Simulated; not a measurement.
## Optical spectrum of Cs2CdCl4, level by level

Aim: to see which settings the spectrum of Cs2CdCl4 depends on, and what each costs.

Method: DFT, PBE, plane-wave PAW, default files, scalar-relativistic, independent-particle optical response without local fields.

## (1) The starting structure

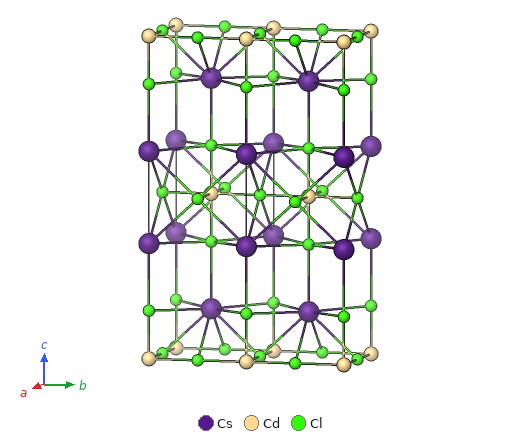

Start, viewed slightly off an axis; caesium purple, cadmium orange, chlorine green. 1×2×1 cells are drawn. This picture shows the conventional cell, with its axes. Some periodic images of atoms are drawn too.

## (2) Spectrum

With the density converged, the vertical transitions are summed over the zone.

Contents of input.yaml:

```yaml
crystal:
  lattice:
    - [-2.63, 2.63, 8.44]
    - [2.63, -2.63, 8.44]
    - [2.63, 2.63, -8.44]
  atoms:
    - { symbol: Cs, position: [0.643, 0.643, 0.0] }
    - { symbol: Cs, position: [0.357, 0.357, 0.0] }
    - { symbol: Cd, position: [0.0, 0.0, 0.0] }
    - { symbol: Cl, position: [0.0, 0.5, 0.5] }
    - { symbol: Cl, position: [0.5, 0.0, 0.5] }
    - { symbol: Cl, position: [0.851, 0.851, 0.0] }
    - { symbol: Cl, position: [0.149, 0.149, 0.0] }
kpoints:
  mp_grid: { grid: [6, 6, 6] }
scf:
  occupations: { method: fixed }
hamiltonian:
  xc: pbe
  pseudopotentials: { kind: paw }
output:
  optics:
    e_range: [0, 14]
    de: 0.05
    sigma: 0.15
    nscf_kmesh: { grid: [6, 6, 6] }
    bands: { spectra_wanted_up_to: 14 }
```

The run is started by

```bash
> dft run input.yaml --threads 4 --pin off --max-ram 8192MiB --backend cpu --events-out ev --progress --plain --runs-dir out
```

Numbers of over 12 decimals in the logs are rounded to 6 here.

What it wrote:

```text
[...]
Crystal: 7 atoms, lattice volume = 233.515 Å³
Basis set: ecut = 420 eV, 4589 PW (Γ), FFT grids on a1+a3, a2+a3, a3
Bands: 40, of which v1, the nominal top of the filled ones, is band 33 counted from 1 (32 counted from 0)
[...]
Space group: I4/mmm (ITA 139), of the structure as read, at distance tolerance 6.2e-5 Å
k-points: 30 of 216
[...]
preconditioner: auto → Resta (q_TF=auto, 2.210 Å⁻¹)  ε∞=3.1  [insulator: Δε(μ)=3.375 eV  Ē_g=12.702 eV  n_scr=32 (ndim 8)  ℏωp=18.5 eV  f_vac=0.125  ε∞_Penn≈3.1]
[...]
SCF 1 converged in 9 iterations: F = -23925.448053 eV  dr2 = 2.40e-12
[...]
SCF converged after 9 iterations
Free energy (F): -23925.448053 eV
[...]
Fermi energy:    2.861965 eV
[...]
(head of the table of spectra)
# eps_inf(xx yy zz) = 3.194195 3.194195 3.213894
# eps_inf_bands = all
# eps_inf_summed_bands(xx yy zz) = 3.135160 3.135160 3.155546
# eps_inf_completed(xx yy zz) = 3.194195 3.194195 3.213894
# k_sum = mesh_cells
# eps2_relative_error = 0.0035
# eps_inf_relative_error = 0.0043
# f_sum_n_eff(xx yy zz) = 43.457304 43.457304 43.565858 of n_electrons = 66.000000
# f_sum_n_eff_momentum_only(xx yy zz) = 48.075790 48.075790 48.312252
# n_bands = 97
# n_bands_set_by = photon_energy
# valid_up_to_ev = 19.791260
# evaluated_top_ev = 121.950000
# all_electron_strengths = true
# band_completion = completed
# lanczos_steps = 7
# wanted_up_to_ev = 14.000000
# change_inside_cells = 0.0001 (estimated)
```

It took 60 s on 4 threads of Intel Xeon Platinum 8488C (Sapphire Rapids), shared host; peak memory 2.5 GiB; 3.6 min of CPU time.

Read-outs, printed or worked out from the files:

- electronic dielectric constant ε∞, mean over x, y and z (by symmetry where fewer were run): 3.201
- absorption onset, first axis (α over 10⁴ cm⁻¹, or the direct gap if that lies higher): 3.973 eV
- main peak of Im epsilon, first axis: 8.349 eV
- least direct gap on the mesh: 3.973 eV
- bands summed: 97
- spectra valid up to: 19.79 eV
- program's estimate of the k-sum error in Im epsilon: 0.35 %
- electrons in the f-sum: 43.46

The Im ε has structure finer than the step of the table below, so its rows give means over 1 eV, whole bins alone (the curve runs from 0 to 14 eV). Peaks (eV: height): E ∥ x or y 6.3: 2.99, 8.3: 4.40, 12.2: 3.68, 13.8: 3.93; E ∥ z 6.2: 3.70, 7.8: 3.96, 12.3: 3.75, 13.2: 3.27.

Table of Im ε by photon energy; means over each step:

```csv
photon energy (eV),E ∥ x or y,E ∥ z
3,0,0
4,0.401,0.306
5,1.20,0.720
6,1.98,2.29
7,2.24,2.97
8,3.55,3.33
9,3.08,3.01
10,2.03,2.39
11,2.10,2.54
12,3.15,2.94
13,2.60,2.91
```

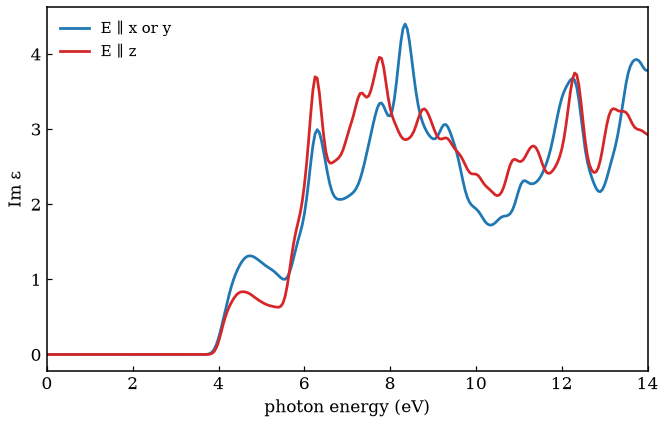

Im ε, plotted against photon energy.

## (3) Functional LDA

Another local or semilocal functional on the same cell shows how much of the result is the choice of functional.

This step: DFT, LDA, plane-wave PAW, default files, scalar-relativistic, independent-particle optical response without local fields.

Edit input.yaml of step 2 so:

```diff
@@ -18,3 +18,3 @@
 hamiltonian:
-  xc: pbe
+  xc: lda
   pseudopotentials: { kind: paw }
```

What it wrote:

```text
[...]
Crystal: 7 atoms, lattice volume = 233.515 Å³
Basis set: ecut = 420 eV, 4589 PW (Γ), FFT grids on a1+a3, a2+a3, a3
Bands: 40, of which v1, the nominal top of the filled ones, is band 33 counted from 1 (32 counted from 0)
[...]
k-points: 30 of 216
[...]
SCF 1 converged in 11 iterations: F = -23315.415029 eV  dr2 = 1.19e-12
[...]
SCF converged after 11 iterations
Free energy (F): -23315.415029 eV
[...]
Fermi energy:    2.601146 eV
[...]
(head of the table of spectra)
# eps_inf(xx yy zz) = 3.356402 3.356402 3.371094
# eps_inf_bands = all
# eps_inf_summed_bands(xx yy zz) = 3.297186 3.297186 3.312912
# eps_inf_completed(xx yy zz) = 3.356402 3.356402 3.371094
# k_sum = mesh_cells
# eps2_relative_error = 0.0029
# eps_inf_relative_error = 0.0043
# f_sum_n_eff(xx yy zz) = 43.476813 43.476813 43.612864 of n_electrons = 66.000000
# f_sum_n_eff_momentum_only(xx yy zz) = 48.261476 48.261476 48.537254
# n_bands = 98
# n_bands_set_by = photon_energy
# valid_up_to_ev = 19.671941
# evaluated_top_ev = 121.850000
# all_electron_strengths = true
# band_completion = completed
# lanczos_steps = 7
# wanted_up_to_ev = 14.000000
# change_inside_cells = 0.0000 (estimated)
```

It took 60 s on 4 threads; peak memory 2.6 GiB; 3.6 min of CPU time.

Read-outs, printed or worked out from the files:

| Quantity | Value |
| --- | --- |
| electronic dielectric constant ε∞, mean over x, y and z (by symmetry where fewer were run) | 3.361 |
| absorption onset, first axis (α over 10⁴ cm⁻¹, or the direct gap if that lies higher) | 3.677 eV |
| main peak of Im epsilon, first axis | 8.117 eV |
| photocurrent from vertical transitions in a film 500 nm thick on a perfect mirror (two passes), AM1.5G, no front reflection, all carriers collected | 0.1946 mA/cm² |
| least direct gap on the mesh | 3.677 eV |
| bands summed | 98 |
| spectra valid up to | 19.67 eV |
| program's estimate of the k-sum error in Im epsilon | 0.29 % |
| electrons in the f-sum | 43.48 |

The Im ε, E ∥ x or y has structure finer than the step of the table below, so its rows give means over 0.5 eV, whole bins alone (the curve runs from 0 to 14 eV). Peaks (eV: height): base run 6.30: 2.99, 8.35: 4.40, 12.25: 3.68, 13.75: 3.93; functional LDA 6.05: 3.26, 8.10: 4.53, 11.90: 3.98.

The runs together, line E ∥ x or y. Im ε, E ∥ x or y against photon energy; means over each step:

```csv
photon energy (eV),base run,functional LDA
3.0,0,0
3.5,3.3e-4,0.0637
4.0,0.289,0.887
4.5,1.15,1.40
5.0,1.22,1.23
5.5,1.07,1.60
6.0,1.99,2.88
6.5,2.54,2.25
7.0,2.12,2.53
7.5,2.80,3.37
8.0,3.42,3.95
8.5,3.86,3.33
9.0,2.95,3.15
9.5,2.73,2.34
10.0,1.94,1.87
10.5,1.78,1.98
11.0,2.13,2.36
11.5,2.41,2.89
12.0,3.33,3.56
12.5,2.97,2.25
13.0,2.36,2.84
13.5,3.50,3.63
```

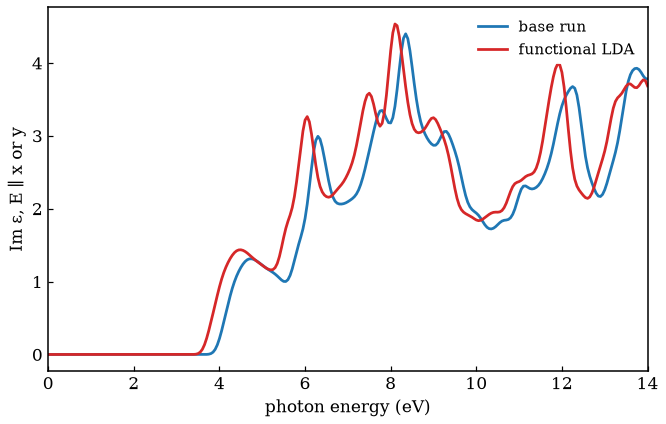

Im ε, E ∥ x or y against photon energy.

ε∞ goes from 3.20 to 3.36, the least direct gap goes from 3.97 to 3.68 eV, the onset goes from 3.97 to 3.68 eV and the main peak goes from 8.35 to 8.12 eV, at about the same cost.

## (4) Functional r2SCAN

r2SCAN is a meta-GGA; through the kinetic-energy density it tends to open gaps somewhat over a GGA.

This step: DFT, r2SCAN, plane-wave PAW, default files, scalar-relativistic, independent-particle optical response without local fields.

Edit input.yaml of step 3 so:

```diff
@@ -18,3 +18,3 @@
 hamiltonian:
-  xc: lda
+  xc: r2scan
   pseudopotentials: { kind: paw }
```

What it wrote:

```text
[...]
Crystal: 7 atoms, lattice volume = 233.515 Å³
Basis set: ecut = 500 eV, 5967 PW (Γ), FFT grids on a1+a3, a2+a3, a3, exchange–correlation on 160×160×288 points (64 copies of the dense FFT grid, shifted against one another)
Bands: 40, of which v1, the nominal top of the filled ones, is band 33 counted from 1 (32 counted from 0)
[...]
k-points: 30 of 216
[...]
SCF 1 converged in 10 iterations: F = -23987.671374 eV  dr2 = 1.41e-12
[...]
SCF converged after 10 iterations
Free energy (F): -23987.671374 eV
[...]
Fermi energy:    2.457170 eV
[...]
(head of the table of spectra)
# eps_inf(xx yy zz) = 2.951307 2.951307 2.970206
# eps_inf_bands = all
# eps_inf_summed_bands(xx yy zz) = 2.893144 2.893144 2.912435
# eps_inf_completed(xx yy zz) = 2.951307 2.951307 2.970206
# k_sum = mesh_cells
# eps2_relative_error = 0.0041
# eps_inf_relative_error = 0.0047
# f_sum_n_eff(xx yy zz) = 45.486774 45.486774 45.559211 of n_electrons = 66.000000
# f_sum_n_eff_momentum_only(xx yy zz) = 45.501803 45.501803 45.679924
# n_bands = 96
# n_bands_set_by = photon_energy
# valid_up_to_ev = 20.698531
# evaluated_top_ev = 125.650000
# all_electron_strengths = true
# band_completion = completed
# lanczos_steps = 7
# wanted_up_to_ev = 14.000000
# change_inside_cells = 0.0001 (estimated)
```

Wall time 1.7 min (4 threads); peak memory 3.2 GiB.

Read-outs, printed or worked out from the files:

- electronic dielectric constant ε∞, mean over x, y and z (by symmetry where fewer were run): 2.958
- absorption onset, first axis (α over 10⁴ cm⁻¹, or the direct gap if that lies higher): 4.624 eV
- main peak of Im epsilon, first axis: 12.88 eV
- least direct gap on the mesh: 4.624 eV
- bands summed: 96
- spectra valid up to: 20.70 eV
- program's estimate of the k-sum error in Im epsilon: 0.41 %
- electrons in the f-sum: 45.49

The Im ε, E ∥ x or y has structure finer than the step of the table below, so its rows give means over 1 eV, whole bins alone (the curve runs from 0 to 14 eV). Peaks (eV: height): base run 6.3: 2.99, 8.3: 4.40, 12.2: 3.68, 13.8: 3.93; functional r2SCAN 7.0: 2.88, 9.1: 3.96, 12.9: 4.04.

The runs together, line E ∥ x or y. The Im ε, E ∥ x or y by photon energy; means over each step:

```csv
photon energy (eV),base run,functional r2SCAN
3,0,0
4,0.401,0.00138
5,1.20,0.706
6,1.98,1.00
7,2.24,2.20
8,3.55,2.28
9,3.08,3.42
10,2.03,2.59
11,2.10,1.85
12,3.15,2.27
13,2.60,3.03
```

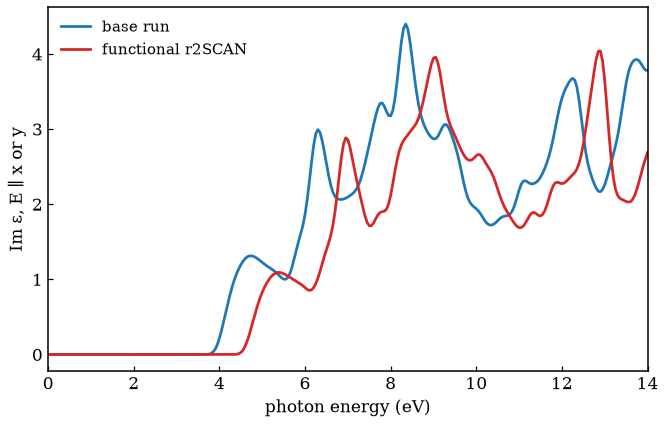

Im ε, E ∥ x or y against photon energy.

ε∞ goes from 3.20 to 2.96, the least direct gap goes from 3.97 to 4.62 eV, the onset goes from 3.97 to 4.62 eV and the main peak, at 8.35 eV before, now lies at 12.9 eV, at 1.7 times the base run's time.

## (5) Static response with local fields, r2SCAN

Perturbation theory gives the static response with local fields and the functional's kernel, and it needs no empty bands.

This step: DFT, r2SCAN, plane-wave PAW, default files, scalar-relativistic, static field response by perturbation theory with local fields.

Edit input.yaml of step 4 so:

```diff
@@ -20,8 +20,2 @@
   pseudopotentials: { kind: paw }
-output:
-  optics:
-    e_range: [0, 14]
-    de: 0.05
-    sigma: 0.15
-    nscf_kmesh: { grid: [6, 6, 6] }
-    bands: { spectra_wanted_up_to: 14 }
+dielectric: {}
```

What it wrote:

```text
[...]
Crystal: 7 atoms, lattice volume = 233.515 Å³
Basis set: ecut = 500 eV, 5967 PW (Γ), exchange–correlation on 288×288×288 points (64 copies of the dense FFT grid, shifted against one another)
Bands: 40, of which v1, the nominal top of the filled ones, is band 33 counted from 1 (32 counted from 0)
[...]
k-points: 68 of 216 (irreducible under 2 space group operations, time reversal used)
[...]
SCF 1 converged in 9 iterations: F = -23987.671374 eV  dr2 = 1.76e-11
[...]
DFPT response loops at Γ: preconditioner auto → Resta (q_TF=auto, 2.210 Å⁻¹)  ε∞=3.8 (no band partly filled); β = 1.00, the filter's whole step (`scf.mixing.beta` (0.50) is not read by the response loops at its default; to damp them type it under 1.00, their step now; it binds the ground state too); Broyden in place of MSR1
SCF converged after 9 iterations
Free energy (F): -23987.671374 eV
[...]
Fermi energy:    2.457170 eV
[...]
ε∞ (high-frequency dielectric tensor):
[...]
```

Wall time 5.1 min (4 threads); peak memory 7.3 GiB; 20 min of CPU time.

Read-outs, printed or worked out from the files:

```
electronic dielectric constant ε∞, mean over x, y and z (by symmetry where fewer were run) : 2.734
```

ε∞ with local fields:

```
2.76 0.00 0.00
0.00 2.76 0.00
0.00 0.00 2.68
```

Diagonal elements. Born, by row:

```csv
atom,Z*xx (e),Z*yy (e),Z*zz (e)
Cs1,1.271,1.271,1.312
Cs2,1.271,1.271,1.312
Cd3,2.577,2.577,2.094
Cl4,-2.018,-1.021,-0.814
Cl5,-1.021,-2.018,-0.814
Cl6,-1.04,-1.04,-1.544
Cl7,-1.04,-1.04,-1.544
```

The principal values of the ε∞ with local fields are 2.68, 2.76 and 2.76.

## (6) Spin-orbit coupling

Does spin-orbit coupling matter here? It needs spinor wave functions, so it costs several times more.

This step: DFT, PBE, plane-wave PAW, default files, with spin-orbit coupling, independent-particle optical response without local fields.

Edit input.yaml of step 5 so:

```diff
@@ -18,4 +18,13 @@
 hamiltonian:
-  xc: r2scan
-  pseudopotentials: { kind: paw }
-dielectric: {}
+  xc: pbe
+  pseudopotentials: { kind: paw_fr }
+magnetization:
+  noncollinear: true
+  spin_orbit: true
+output:
+  optics:
+    e_range: [0, 14]
+    de: 0.05
+    sigma: 0.15
+    nscf_kmesh: { grid: [6, 6, 6] }
+    bands: { spectra_wanted_up_to: 14 }
```

What it wrote:

```text
[...]
Crystal: 7 atoms, lattice volume = 233.515 Å³
Basis set: ecut = 420 eV, 4589 PW (Γ), FFT grids on a1+a3, a2+a3, a3
Bands: 80, of which v1, the nominal top of the filled ones, is band 66 counted from 1 (65 counted from 0)
[...]
k-points: 30 of 216
[...]
SCF 1 converged in 12 iterations: F = -23936.678247 eV  dr2 = 3.60e-12
[...]
SCF converged after 12 iterations
Magnetization: |M| = 0.0000 μB,  M = (+0.0000, +0.0000, +0.0000) μB
[...]
Free energy (F): -23936.678247 eV
[...]
Fermi energy:    2.866622 eV
[...]
(head of the table of spectra)
# eps_inf(xx yy zz) = 3.197277 3.197277 3.216770
# eps_inf_bands = all
# eps_inf_summed_bands(xx yy zz) = 3.136952 3.136952 3.156854
# eps_inf_completed(xx yy zz) = 3.197277 3.197277 3.216770
# k_sum = mesh_cells
# eps2_relative_error = 0.0032
# eps_inf_relative_error = 0.0043
# f_sum_n_eff(xx yy zz) = 43.322260 43.322260 43.404794 of n_electrons = 66.000000
# f_sum_n_eff_momentum_only(xx yy zz) = 47.876170 47.876170 48.078932
# n_bands = 192
# n_bands_set_by = photon_energy
# valid_up_to_ev = 19.692694
# evaluated_top_ev = 121.750000
# all_electron_strengths = true
# band_completion = completed
# lanczos_steps = 7
# wanted_up_to_ev = 14.000000
# change_inside_cells = 0.0001 (estimated)
```

The job ended after 12 min (4 threads; peak memory 5.8 GiB).

Numbers from this step:

| Item | Value |
| --- | --- |
| electronic dielectric constant ε∞, mean over x, y and z (by symmetry where fewer were run) | 3.204 |
| absorption onset, first axis (α over 10⁴ cm⁻¹, or the direct gap if that lies higher) | 3.919 eV |
| main peak of Im epsilon, first axis | 8.346 eV |
| least direct gap on the mesh | 3.919 eV |
| bands summed | 192 |
| spectra valid up to | 19.69 eV |
| program's estimate of the k-sum error in Im epsilon | 0.32 % |
| electrons in the f-sum | 43.32 |

The Im ε, E ∥ x or y has structure finer than the step of the table below, so its rows give means over 0.5 eV, whole bins alone (the curve runs from 0 to 14 eV). Peaks (eV: height): base run 6.30: 2.99, 8.35: 4.40, 12.25: 3.68, 13.75: 3.93; spin-orbit coupling 6.30: 2.97, 8.35: 4.36, 11.90: 3.88, 13.60: 3.54.

The runs together, line E ∥ x or y. Table of Im ε, E ∥ x or y by photon energy; means over each step:

```csv
photon energy (eV),base run,spin-orbit coupling
3.0,0,0
3.5,3.3e-4,7.8e-4
4.0,0.289,0.302
4.5,1.15,1.14
5.0,1.22,1.23
5.5,1.07,1.09
6.0,1.99,2.01
6.5,2.54,2.53
7.0,2.12,2.13
7.5,2.80,2.81
8.0,3.42,3.42
8.5,3.86,3.83
9.0,2.95,2.97
9.5,2.73,2.75
10.0,1.94,1.95
10.5,1.78,1.79
11.0,2.13,2.22
11.5,2.41,2.83
12.0,3.33,3.42
12.5,2.97,2.39
13.0,2.36,3.03
13.5,3.50,3.43
```

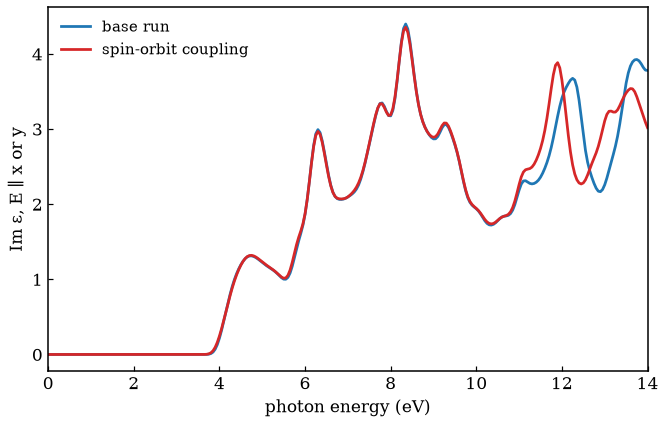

Im ε, E ∥ x or y against photon energy.

ε∞ stays at 3.20, the least direct gap goes from 3.97 to 3.92 eV, the onset goes from 3.97 to 3.92 eV and the main peak stays at 8.35 eV, at 12 times the base run's time.

## (7) Runs side by side

Missteps, static runs and runs along another axis are left out of this table.

Times are for 4 threads of Intel Xeon Platinum 8488C (Sapphire Rapids), shared host. Results by setting:

```csv
no.,run,"main peak of Im epsilon, first axis (eV)","electronic dielectric constant ε∞, mean over x, y and z (by symmetry where fewer were run)","absorption onset, first axis (α over 10⁴ cm⁻¹, or the direct gap if that lies higher) (eV)",time,memory (GiB)
1,spectrum,8.349,3.201,3.973,60 s,2.5
2,functional LDA,8.117,3.361,3.677,60 s,2.6
3,functional r2SCAN,12.88,2.958,4.624,1.7 min,3.2
4,spin-orbit coupling,8.346,3.204,3.919,12 min,5.8
```

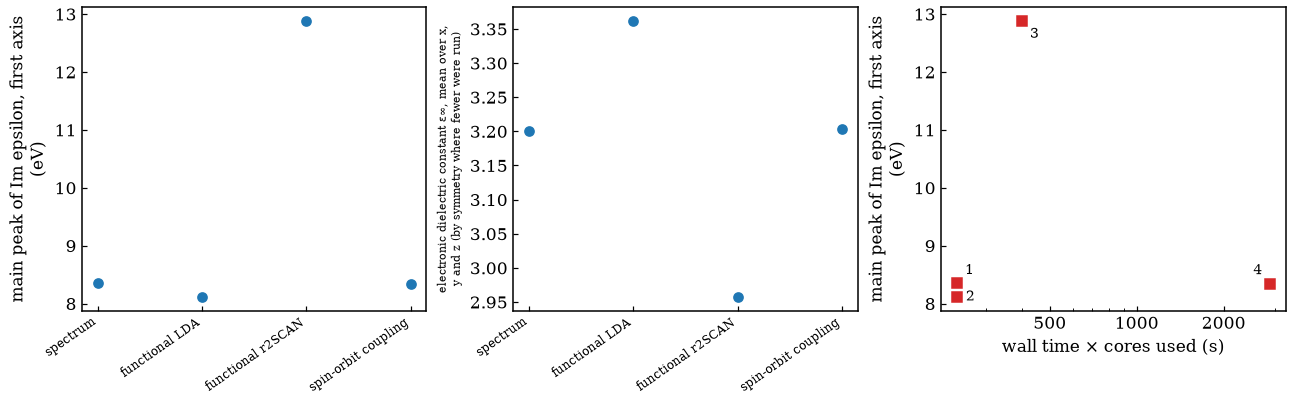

The series as plots; the last panel sets the first result against cost, with the runs numbered as in the table.

## (8) Summary of results

| Item | Value |
| --- | --- |
| electronic dielectric constant ε∞, mean over x, y and z (by symmetry where fewer were run) (independent particles) | 3.20 |
| absorption onset, first axis (α over 10⁴ cm⁻¹, or the direct gap if that lies higher) | 3.97 eV |
| main peak of Im epsilon, first axis | 8.35 eV |
| electronic dielectric constant ε∞, mean over x, y and z (by symmetry where fewer were run) (static response with local fields, r2SCAN) | 2.73 |

ε∞ moves most in “functional r2SCAN” (-8 %) and “functional LDA” (+5 %). It changes by under 1 % in “spin-orbit coupling”. Lines 0.15 eV wide carry a tail of absorption under the direct gap, past the threshold already at 3.93 eV. In the base spectrum excitons and phonon-assisted transitions are missing, and so are local fields; PBE gaps are as a rule too small, which pulls the onset down and ε∞ up. In the base run ε includes the program's bounded estimate of what the bands above those summed add. Spin-orbit coupling is left out of the base run although heavy atoms are present.

[Logs are printed without paths, hosts, clocks, repeated set-up lines and the standing remarks that a program may print on its own settings, such as how far it seeks lower states.]

[Hosts, paths, dates, database ids (printed as entryN), source tags and the programs' standing remarks are cut or masked in the printed files.]
